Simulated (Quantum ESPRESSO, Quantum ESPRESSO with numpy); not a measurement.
# Band extrema and thermoelectric coefficients of LiCl, part 4 of 4

How do electrons and holes move in LiCl? Find the band edges, their curvature and the transport coefficients against doping.

Quantum ESPRESSO 7.5; DFT LDA, scalar-relativistic, plane waves, PseudoDojo norm-conserving pseudopotentials.

So far, gap (eV): step 7 (effective masses) 5.98.

The database entry behind the starting cell differs from later determinations by our own check (0.1 to 0.3 % short, probably kX units), so it need not match the best structure at ambient conditions.

## (8) Boltzmann transport at constant relaxation time

The bands are interpolated by star functions and summed on a fine mesh. With rigid bands and one relaxation time τ, the Seebeck coefficient is free of τ and the conductivities scale with it.

This step: DFT LDA, scalar-relativistic, plane waves, PseudoDojo norm-conserving pseudopotentials (Quantum ESPRESSO with numpy post-processing).

Numbers from this step:

```
hole density-of-states mass at 300 K     : 10.8 m_e, all valleys
electron density-of-states mass at 300 K : 0.468 m_e, all valleys; rough where light
gap used                                 : 5.984 eV
```

Rigid bands, constant relaxation time; rows that the mesh does not resolve are left out; x, y and z agree. Transport, by row, the first 40 of 48 rows:

```tsv
T (K)	doping (cm^-3, + holes)	mu - E_VBM (eV)	S x (uV/K)	sigma/tau x (1/(Ω m s))	kappa_e/tau x (W/(m K s))	S² sigma/tau x (W/(m K² s))	R_H, B along z (cm³/C)	Lorenz number (1e-8 V²/K²)	conductivity mass (m_e)	minority/majority carriers	mean S with tau ~ 1/DOS (uV/K)
300	-1.00e21	6.509	-44.4	4.93e19	3.61e14	9.74e10	-0.00589	2.44	0.571	4.00e-110	-13
300	-3.00e20	6.306	-35.6	1.53e19	1.15e14	1.94e10	-0.0206	2.51	0.554	3.50e-106	-9.7
300	-1.00e20	6.144	-64	5.57e18	3.80e13	2.28e10	-0.0624	2.28	0.506	5.50e-103	-39.3
300	-3.00e19	6.05	-126.4	1.75e18	1.08e13	2.79e10	-0.208	2.06	0.483	6.90e-101	-91.6
300	-1.00e19	6.001	-204.7	5.92e17	3.42e12	2.48e10	-0.623	1.93	0.476	1.40e-99	-163.2
300	-3.00e18	5.962	-302.1	1.78e17	9.97e11	1.63e10	-2.08	1.86	0.474	2.10e-98	-257
300	-1.00e18	5.931	-394.9	5.95e16	3.29e11	9.28e9	-6.23	1.84	0.474	2.00e-97	-348.5
300	-1.00e17	5.871	-592.5	5.95e15	3.28e10	2.09e9	-62.3	1.83	0.473	2.10e-95	-545.5
300	1.00e17	0.2353	964	1.77e15	8.55e9	1.64e9	39.8	1.61	1.6	2.10e-95	937.4
300	1.00e18	0.1757	765.6	1.77e16	8.55e10	1.03e10	3.98	1.61	1.6	2.10e-97	739
300	3.00e18	0.1473	670.9	5.30e16	2.56e11	2.38e10	1.33	1.61	1.6	2.40e-98	644.3
300	1.00e19	0.1161	567.2	1.76e17	8.55e11	5.68e10	0.398	1.62	1.6	2.10e-99	540.7
300	3.00e19	0.0874	472.7	5.29e17	2.57e12	1.18e11	0.133	1.62	1.6	2.30e-100	446.4
300	1.00e20	0.0554	369.6	1.76e18	8.59e12	2.40e11	0.0396	1.63	1.6	2.00e-101	344
300	3.00e20	0.0245	276.5	5.22e18	2.61e13	3.99e11	0.0131	1.67	1.62	2.00e-102	252.7
300	1.00e21	-0.0157	178.3	1.69e19	9.06e13	5.38e11	0.00383	1.78	1.66	1.30e-103	158.2
600	-1.00e21	6.495	-81.3	4.90e19	7.32e14	3.24e11	-0.00587	2.49	0.575	5.80e-55	-9.3
600	-3.00e20	6.288	-85.4	1.52e19	2.57e14	1.11e11	-0.0205	2.81	0.555	1.10e-52	-18.8
600	-1.00e20	6.129	-122.9	5.44e18	7.50e13	8.22e10	-0.0623	2.3	0.518	7.00e-51	-77.2
600	-3.00e19	6.019	-203.8	1.69e18	2.08e13	7.03e10	-0.208	2.04	0.5	1.90e-49	-156.3
600	-1.00e19	5.948	-291.3	5.70e17	6.71e12	4.84e10	-0.624	1.96	0.494	2.30e-48	-241.8
600	-3.00e18	5.88	-392.5	1.72e17	1.99e12	2.65e10	-2.08	1.93	0.492	2.80e-47	-342
600	-1.00e18	5.822	-486.4	5.73e16	6.60e11	1.36e10	-6.24	1.92	0.492	2.60e-46	-435.7
600	-1.00e17	5.702	-684.5	5.74e15	6.59e10	2.69e9	-62.4	1.92	0.491	2.70e-44	-633.6
600	1.00e17	0.5145	1044	1.64e15	1.66e10	1.79e9	37.3	1.69	1.72	2.70e-44	1014
600	1.00e18	0.3955	845.2	1.64e16	1.66e11	1.17e10	3.73	1.69	1.72	2.70e-46	815.9
600	3.00e18	0.3386	750.5	4.92e16	4.98e11	2.77e10	1.24	1.69	1.72	3.00e-47	721.3
600	1.00e19	0.2763	646.8	1.64e17	1.66e12	6.86e10	0.373	1.69	1.72	2.70e-48	617.6
600	3.00e19	0.2193	552.2	4.92e17	4.98e12	1.50e11	0.124	1.69	1.72	2.90e-49	523
600	1.00e20	0.1563	448.7	1.64e18	1.66e13	3.30e11	0.0372	1.69	1.72	2.60e-50	419.5
600	3.00e20	0.0974	354.7	4.90e18	5.02e13	6.16e11	0.0124	1.71	1.73	2.80e-51	325.7
600	1.00e21	0.0277	253.5	1.62e19	1.71e14	1.04e12	0.00367	1.76	1.74	2.20e-52	224.7
900	-1.00e21	6.473	-112.9	4.85e19	1.09e15	6.17e11	-0.00583	2.5	0.582	2.00e-36	-14.1
900	-3.00e20	6.258	-137.8	1.52e19	4.02e14	2.88e11	-0.0203	2.95	0.558	1.10e-34	-40.3
900	-1.00e20	6.098	-183.7	5.31e18	1.28e14	1.79e11	-0.0619	2.68	0.531	2.50e-33	-109.1
900	-3.00e19	5.969	-268.3	1.64e18	3.62e13	1.18e11	-0.207	2.46	0.517	4.40e-32	-199.4
900	-1.00e19	5.873	-357.3	5.49e17	1.18e13	7.02e10	-0.622	2.38	0.513	4.60e-31	-289.4
900	-3.00e18	5.776	-459.1	1.65e17	3.51e12	3.48e10	-2.07	2.36	0.511	5.30e-30	-391.4
900	-1.00e18	5.689	-553.2	5.52e16	1.17e12	1.69e10	-6.22	2.35	0.511	4.90e-29	-485.6
900	-1.00e17	5.51	-751.4	5.52e15	1.17e11	3.12e9	-62.3	2.35	0.511	4.90e-27	-683.8
```

Mean of the diagonal. Seebeck coefficient against p-type doping:

```tsv
p-type doping (cm^-3)	300 K (μV/K)	600 K (μV/K)	900 K (μV/K)
1.0e17	964	1044	1090
1.0e18	766	845	892
3.0e18	671	750	797
1.0e19	567	647	694
3.0e19	473	552	599
1.0e20	370	449	495
3.0e20	276	355	401
1.0e21	178	254	299
```

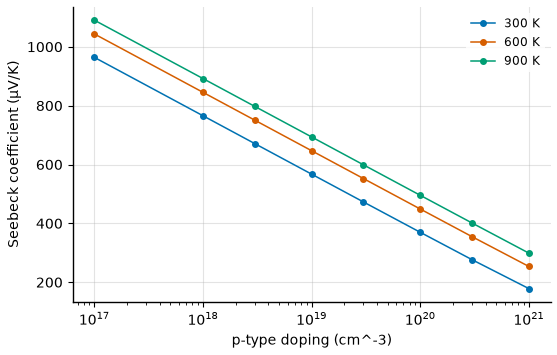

Seebeck coefficient against p-type doping.

Table of density of states by energy, zero at the valence-band maximum; read off at these points:

```tsv
energy (eV)	density of states (states/eV/cell)
-1.50	1.50
-1.00	2.97
-0.50	2.98
-0.30	3.1
0.00	0.585
0.50	0
1.00	0
1.50	0
2.00	0
2.50	0
3.00	0
3.50	0
4.00	0
4.50	0
5.00	0
5.50	0
6.00	0.008
6.50	0.204
7.00	0.613
```

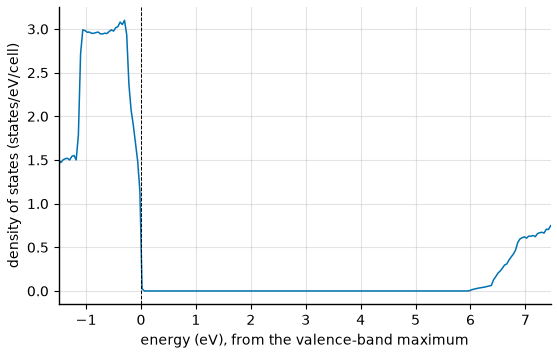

Density of states against energy.

Settings: bands on 22×22×22 points, 2036 star functions (5 a point), sums on 120×120×120; no shift of the gap.

The thermal density-of-states mass of electrons, 0.47 mₑ, agrees with 0.46 mₑ from the curvature and the valley count.

## (9) Summary of results

| Quantity | Value |
| --- | --- |
| gap | 5.984 eV, indirect |
| valence-band maximum | Γ–K at 0.20 |
| conduction-band minimum | Γ |
| electron masses (mₑ) | 0.457, 0.457, 0.457 |
| hole masses (mₑ) | 0.579, 2, 14.7 |
| hole valleys | 12 |
| Seebeck coefficient at 300 K, n-type 1e19 cm⁻³ (x, y, z) | -205, -205, -205 µV/K |
| Seebeck coefficient at 300 K, p-type 1e19 cm⁻³ (x, y, z) | 567, 567, 567 µV/K |

What this shows: LiCl has an indirect gap of 5.98 eV at this level, from Γ–K at 0.20 to Γ, with conductivity masses of 0.46 mₑ (from the curvature) for electrons and 1.3 mₑ for holes. The conduction valley is nearly isotropic. At 1e20 cm⁻³ and 300 K the power factor over τ is larger for holes, by a factor of 11; equal relaxation times are assumed, which favours heavy bands. Between 1e17 and 1e18 cm⁻³ the Seebeck coefficient of holes falls by 198 µV/K, the (k/e) ln 10 = 198 µV/K a decade of a non-degenerate gas. Holes in wide-gap halides tend to trap themselves and hop, and such crystals are hard to dope, so the p-type rows are formal. Semilocal functionals usually give gaps that are too small, and light masses that are too light along with them. A valley off the symmetry points is so flat that its masses mean little at room temperature.

Wall times in the study that this comes from, which may hold more runs than are used here (Quantum ESPRESSO's pw.x, LDA, LiCl, 2 atoms, cutoff 74 Ry), all on 4 MPI ranks of Intel Xeon Platinum 8259CL at 2.50GHz (Skylake/Cascade Lake), shared host:

| run | k-mesh | dense mesh | runs | wall time |
| --- | --- | --- | --- | --- |
| SCF | 6×6×6 | – | 1 | 2.7 s |
| SCF | 8×8×8 | – | 1 | 4.4 s |
| states at fixed density | 22×22×22 | 22×22×22 | 1 | 34 s |
| bands at fixed density | – | – | 3 | 3.2 to 23 s each |

Each time is that of one step. Some steps read the files of earlier runs, which need not all be listed here.

[Launcher and loader lines and one remark on files are left out of these logs.]

[Logs are printed without paths, hosts, clocks, repeated set-up lines and the standing remarks that a program may print on its own settings, such as how far it seeks lower states.]

[Hosts, paths, dates, database ids (printed as entryN), source tags and the programs' standing remarks are cut or masked in the printed files.]
